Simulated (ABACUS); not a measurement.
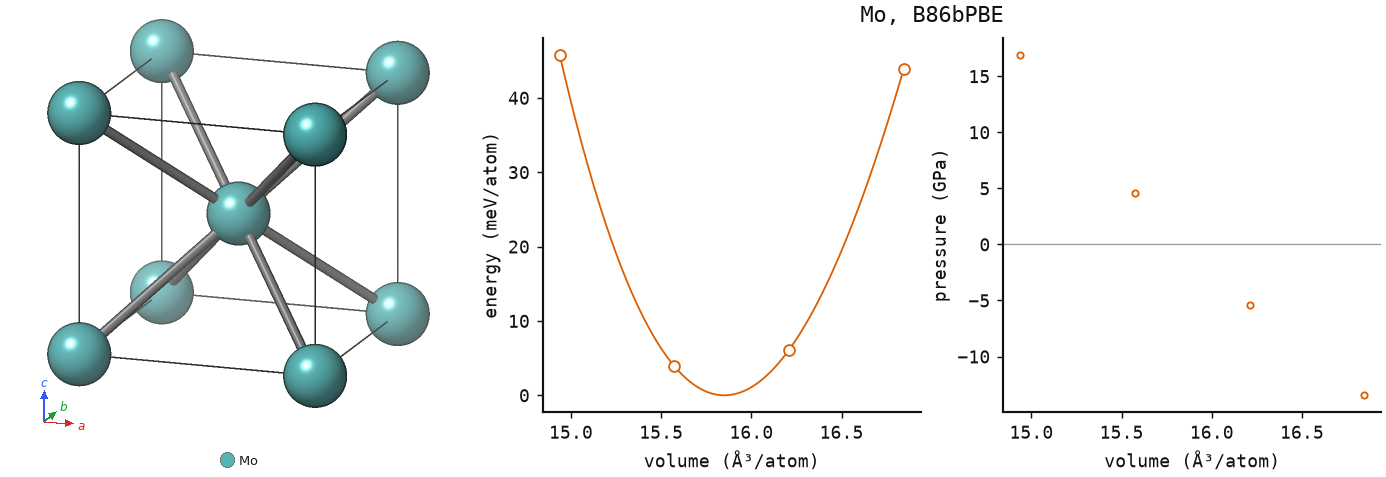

Plotted: energy and pressure against volume for Mo, space group Im-3m (No. 229). The conventional cell is drawn beside the plot.

Cell as given: a = 2.743 Å, b = 2.743 Å, c = 2.743 Å, α = 109.47°, β = 109.47°, γ = 109.47°; 1 atom.

How it was computed, with ABACUS 3.10.1: DFT in plane waves or numerical atomic orbitals with pseudopotentials, no spin polarisation; energies at scaled volumes of the given cell, shape and fractions fixed, counted from the fit's minimum, third-order Birch-Murnaghan fit. Level: B86bPBE.

k mesh 10×10×10; occupations Fermi–Dirac; smearing width 0.05 eV; potentials SSSP 1.3 efficiency PBE; wave cutoff 748.3 eV; density cutoff 5987 eV; program settings basis pw.

Q: Give the fitted equation-of-state parameters.

A: A third-order Birch–Murnaghan fit gives V0 = 15.85 Å³/atom, B0 = 251 GPa and B′ = 4.4.

Q: Read off the course of the pressure.

A: It falls from 16.89 GPa at volume 14.94 Å³/atom to −13.46 GPa at 16.85 Å³/atom, and changes sign near 15.86 Å³/atom.

Time and hardware: 4 of the runs behind this (B86bPBE equation of state) took 1.4 to 1.5 s of wall time each, on 4 MPI ranks of Intel Xeon 6975P-C (Granite Rapids). The hosts were shared with other jobs.
